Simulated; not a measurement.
# Lattice dynamics of TlCl (Pm-3m), part 2 of 2

Aim: the vibrations of TlCl (Pm-3m), their spectra, and whether the structure is stable.

DFT PBE, scalar-relativistic, plane waves, PAW.

So far. Step 3 (Relaxing to small forces for the phonons): The forces vanish by symmetry and the pressure is 0.000 GPa, within the tolerances set. The cell now holds 29.66 Å³/atom. The relaxed cell has a = 3.900 Å (conventional setting).

The database entry behind the starting cell differs from later determinations by our own check (0.1 to 0.3 % short, probably kX units), so it need not match the best structure at ambient conditions.

### 4. Linear response at the zone centre

The zone centre is the only wavevector solved here; it holds the modes that light can see, as far as symmetry allows. The response to a homogeneous field gives the Born charges and the dielectric tensor.

input.yaml

```yaml
crystal:
  lattice:
    - [3.9000797558, 0.0, 0.0]
    - [0.0, 3.9000797558, 0.0]
    - [0.0, 0.0, 3.9000797558]
  atoms:
    - { symbol: Tl, position: [0.0, 0.0, 0.0] }
    - { symbol: Cl, position: [0.5, 0.5, 0.5] }
kpoints:
  mp_grid: { grid: [6, 6, 6] }
hamiltonian:
  xc: pbe
scf:
  occupations: { method: fixed }
output:
  eigenvalues: true
phonons:
  method: dfpt
  dielectric: true
  rigid_motions: translations
```

Started as:

```bash
> dft run input.yaml --threads 4 --pin off --max-ram 7168MiB --backend cpu --events-out ev --progress --plain --runs-dir out
```

Numbers of over 12 decimals in the logs are rounded to 6 here.

Log:

```text
[...]
Crystal: 2 atoms, lattice volume = 59.323 Å³
Basis set: ecut = 420 eV, 1189 PW (Γ), exchange–correlation on 54×54×54 points (8 copies of the dense FFT grid, shifted against one another)
Bands: 14, of which v1, the nominal top of the filled ones, is band 10 counted from 1 (9 counted from 0)
Symmetry: 48 space group operations
k-points: 40 of 216 (irreducible under 8 space group operations, time reversal used)
[...]
SCF iter   1: F=—  HF=-12525.610534 eV  |F-HF|=—  |Δ(HF+E_count)|=         —  Δρ=5.36e-4  dr2=2.15e-4  ethr=1.77e-3  ⟨swp⟩=4.0  Hψ=2505  notcnv=0  defer=49
[...]
SCF iter  10: F=-12525.609629 eV  HF=-12525.609629 eV  |F-HF|=2.91e-11  |Δ(HF+E_count)|=   1.94e-8  Δρ=1.75e-7  dr2=3.66e-11  ethr=1.00e-12  ⟨swp⟩=6.0  Hψ=3402  notcnv=0
SCF 1 converged in 10 iterations: F = -12525.609629 eV  dr2 = 3.66e-11
[...]
DFPT response loops at Γ: preconditioner auto → none (the input reference at scf.mixing.eps_inf says where Resta's filter doesn't serve); β = 0.50; Broyden in place of MSR1
── the response to a field inside a basis, on 6×6×6 k-points: an SCF that follows is theirs, and a resumed run solves both again ──
Bands: 11, of which v1, the nominal top of the filled ones, is band 10 counted from 1 (9 counted from 0)
k-points: 10 of 216
[...]
Eigensolver: Dense (10 Hₖ)
SCF iter   1: F=—  HF=-12525.608708 eV  |F-HF|=—  |Δ(HF+E_count)|=         —  Δρ=7.60e-5  dr2=7.07e-7  ethr=1.00e-1
[...]
SCF iter   3: F=-12525.608709 eV  HF=-12525.608709 eV  |F-HF|=3.24e-9  |Δ(HF+E_count)|=   2.01e-7  Δρ=1.24e-5  dr2=3.86e-8  ethr=7.13e-10
SCF 1 converged in 3 iterations: F = -12525.608709 eV  dr2 = 3.86e-8
[...]
WARN: field response: ε∞ stands inside a basis, on 6×6×6 points; the force constants stand on the 6×6×6 k-mesh, whose period is 11.30 times the interband length at k = (0.0000, 0.0000, -0.5000), direct gap 2.198 eV, under 14: take them and everything formed from them as unconverged, and compare with a denser kpoints.mp_grid
SCF converged after 10 iterations
Free energy (F): -12525.609629 eV
[...]
Internal energy: -12525.609629 eV  (E = F + TS)
E sigma→0 (E₀):  -12525.609629 eV
Fermi energy:    4.532433 eV
[...]
--- Band table (eV; the first three rows and the last of 40) ---
  k-point 0: bands = [... 6 lower, 0.0985, 3.2322, 3.2322, 3.2322, 12.1585, 12.1585, 12.1585, 12.4491]
  k-point 1: bands = [... 6 lower, -0.0864, 3.3233, 3.3233, 3.4135, 10.1112, 11.8877, 11.8877, 12.6212]
  k-point 2: bands = [... 6 lower, -0.4421, 3.5156, 3.5156, 3.9804, 7.8920, 11.3421, 11.3421, 13.0822]
  k-point 39: bands = [... 6 lower, 2.3236, 2.7610, 2.7610, 2.7610, 7.2506, 7.2506, 7.2506, 17.0959]
--- Phonons (Γ-DFPT): 2 representative perturbations + reference, on 40 of 216 k-points (Σ response iterations 6) ---
  k mesh reduced under 8 symmetry operations, with k and −k counted as one. Each operation leaves every solved perturbation unchanged. A smaller set is not considered because the run solves the response to a homogeneous field
  ASR residual: 1.945e-4 → 0.000e0 eV/Å²; symmetrization residual: 7.993e-6 eV/Å²
  ASR residual per site (eV/Å²): 2.95e-5 1.94e-4
  Γ frequencies (cm⁻¹): 0.00 0.00 0.00 18.09 18.09 18.09
  ε∞ (high-frequency dielectric tensor):
        5.046810     0.000000     0.000000
        0.000000     5.046810     0.000000
        0.000000     0.000000     5.046810
  ε⁰ (static dielectric tensor: ions relaxed, cell fixed):
      335.685979     0.000000     0.000000
        0.000000   335.685979     0.000000
        0.000000     0.000000   335.685979
  ε⁰ − ε∞ (ionic part):
      330.639169     0.000000     0.000000
        0.000000   330.639169     0.000000
        0.000000     0.000000   330.639169
  softest optical mode at Γ: 18.09 cm⁻¹; the repairs (sum rule, projections) moved no ω² at Γ by more than (1.36 cm⁻¹)²
  Born effective charges Z* (e; rows j = field, columns β = displacement):
    site 0:
         1.98493    0.00000    0.00000
         0.00000    1.98493    0.00000
         0.00000    0.00000    1.98493
    site 1:
        -1.98493   -0.00000    0.00000
        -0.00000   -1.98493    0.00000
         0.00000    0.00000   -1.98493
  Z* charge neutrality: 4.021e-3 e pre-enforcement
  solved inside a basis spanned on kpoints, on 6×6×6 k-points, its susceptibility summed on 10×10×10: ε∞ is read to err by 1.8e-2, Z* by 1.7e-2 e (field_mesh: kpoints solves on kpoints); Z* is corrected for what the basis lacks
  optical modes at Γ without the LO–TO term, one row a degenerate level:
      ω (cm⁻¹)  modes    IR ((D/Å)²/amu)
         18.09      3             9.0265
  optical modes at Γ + LO–TO along q̂ = [1.0000, 0.0000, 0.0000]:
      ω (cm⁻¹)  modes    IR ((D/Å)²/amu)
         18.09      2             6.0177
        147.52      1             3.0088
  optical modes at Γ + LO–TO along q̂ = [0.0000, 1.0000, 0.0000]:
      ω (cm⁻¹)  modes    IR ((D/Å)²/amu)
         18.09      2             6.0177
        147.52      1             3.0088
  optical modes at Γ + LO–TO along q̂ = [0.0000, 0.0000, 1.0000]:
      ω (cm⁻¹)  modes    IR ((D/Å)²/amu)
         18.09      2             6.0177
        147.52      1             3.0088
```

Run time: 7.5 s. Hardware: 4 threads of Arm Neoverse V1, shared host; peak memory 0.45 GiB.

This step gave:

| Property | Result |
| --- | --- |
| sum-rule residual before enforcement | 1.94e-4 eV/Å² |
| miss of the charge sum rule | 0.004021 e |
| estimated error of the dielectric tensor | 0.01790 |
| estimated error of the Born charges | 0.01690 e |
| point group | m-3m |
| highest optical mode at the zone centre (no LO-TO term) | 18.09 cm⁻¹ |
| lowest optical zone-centre mode | 18.09 cm⁻¹ |
| mean high-frequency dielectric constant | 5.047 |
| largest Born charge (third of the trace) | 1.985 e |
| mean static dielectric constant | 335.7 |
| top of the zone-centre spectrum with the field | 147.5 cm⁻¹ |

Without the LO-TO term. Patterns of degenerate modes are one choice out of their space. The modes at Γ (shares of kinetic energy by element, %):

```
mode  frequency (cm⁻¹)  symmetry  Tl %  Cl %
   1               0.0  acoustic    85    15
   2               0.0  acoustic    85    15
   3               0.0  acoustic    85    15
   4              18.1       T1u    15    85
   5              18.1       T1u    15    85
   6              18.1       T1u    15    85
```

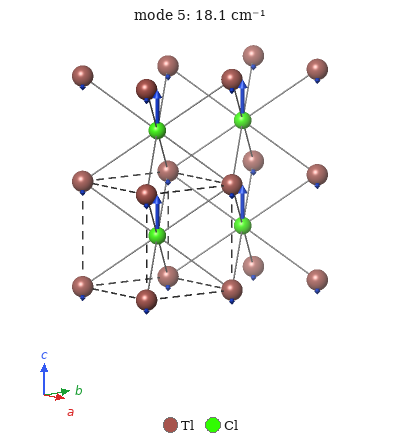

Displacement patterns of mode 5 at Γ; arrows are exaggerated. 1×2×2 cells are drawn. Some periodic images of atoms are drawn too.

Optical modes at the zone centre, without and with the macroscopic field of the longitudinal modes; each column is sorted by frequency, so a row need not hold one and the same mode. Modes with and without the field, by row:

```
rank among optical modes  no field (cm⁻¹)  q along (1, 0, 0) (cm⁻¹)
                       1             18.1                      18.1
                       2             18.1                      18.1
                       3             18.1                     147.5
```

Born charge (rows field, columns displacement) (e), principal values of the symmetric part by kind of site:

```
atom  atoms with these values    low  middle   high   mean
 Tl1                        1   1.98    1.98   1.98   1.98
 Cl2                        1  -1.98   -1.98  -1.98  -1.98
```

In full for Tl1:

```
1.98 0.00 0.00
0.00 1.98 0.00
0.00 0.00 1.98
```

High-frequency dielectric tensor:

```
5.05 0.00 0.00
0.00 5.05 0.00
0.00 0.00 5.05
```

Static dielectric tensor (ions relaxed, fixed cell):

```
335.7   0.0   0.0
  0.0 335.7   0.0
  0.0   0.0 335.7
```

Transverse modes. Lines of the infrared spectrum (strongest = 100):

```
position (cm⁻¹)  label  relative intensity
             18    T1u                 100
```

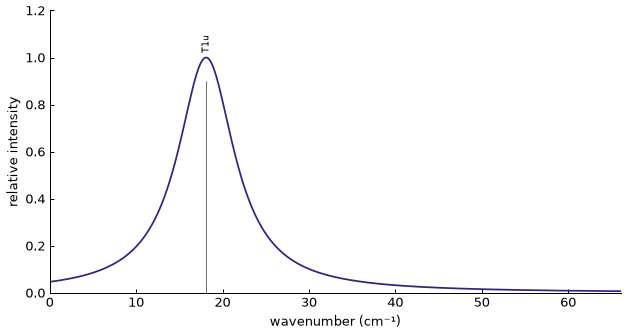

The infrared spectrum, broadened with Lorentzians of width 8 cm⁻¹; bars mark the lines.

Before it was imposed, the acoustic sum rule was missed by 1.9e-4 eV/Å² and the charge sum rule by 0.0040 e. Small misses are needed for a sound result but don't prove that mesh and cutoff are converged. The lowest optical mode is real, 18.1 cm⁻¹.

The log warns of the k mesh: “the force constants stand on the 6×6×6 k-mesh, whose period is 11.30 times the interband length at k = (0.0000, 0.0000, -0.5000), direct gap 2.198 eV, under 14: take them and everything formed from them as unconverged”.

### 5. Results

```json
{
  "space group after relaxation (within 0.01 Å)": "Pm-3m",
  "volume per atom": "29.7 Å³",
  "gap on the k-mesh": "2.20 eV",
  "highest optical mode at the zone centre (no LO-TO term)": "18.1 cm⁻¹",
  "top of the zone-centre spectrum with the field": "148 cm⁻¹",
  "lowest optical zone-centre mode": "18.1 cm⁻¹",
  "mean high-frequency dielectric constant": "5.05",
  "mean static dielectric constant": "336",
  "largest Born charge (third of the trace)": "1.98 e",
  "imaginary modes at Γ (the only wavevector solved)": "none"
}
```

**Reading.** The structure is stable against zone-centre distortions, since no mode there is imaginary; other wavevectors were not solved, so zone-boundary instabilities are untested. Without the field, the optical modes at Γ form one degenerate level at 18 cm⁻¹. No dispersion was computed. The highest mode in this list at Γ, 18.1 cm⁻¹, is mostly motion of Cl (85 % of the kinetic energy). With the macroscopic field of the longitudinal modes the top of the zone-centre spectrum lies at 148 cm⁻¹, against 18 cm⁻¹ without it. Lattice motion raises the mean dielectric constant from 5.047 to 335.7. The strongest infrared line is at 18 cm⁻¹. With the field response the log warns that the k mesh is coarse for the force constants too, so the frequencies may not be converged. Spin-orbit coupling is left out, which can matter for the heavy elements here. These are harmonic frequencies at zero temperature: anharmonic shifts, linewidths and thermal expansion are left out.

[Logs are printed without paths, hosts, clocks, repeated set-up lines and the standing remarks that a program may print on its own settings, such as how far it seeks lower states.]

[Hosts, paths, dates, database ids (printed as entryN), source tags and the programs' standing remarks are cut or masked in the printed files.]
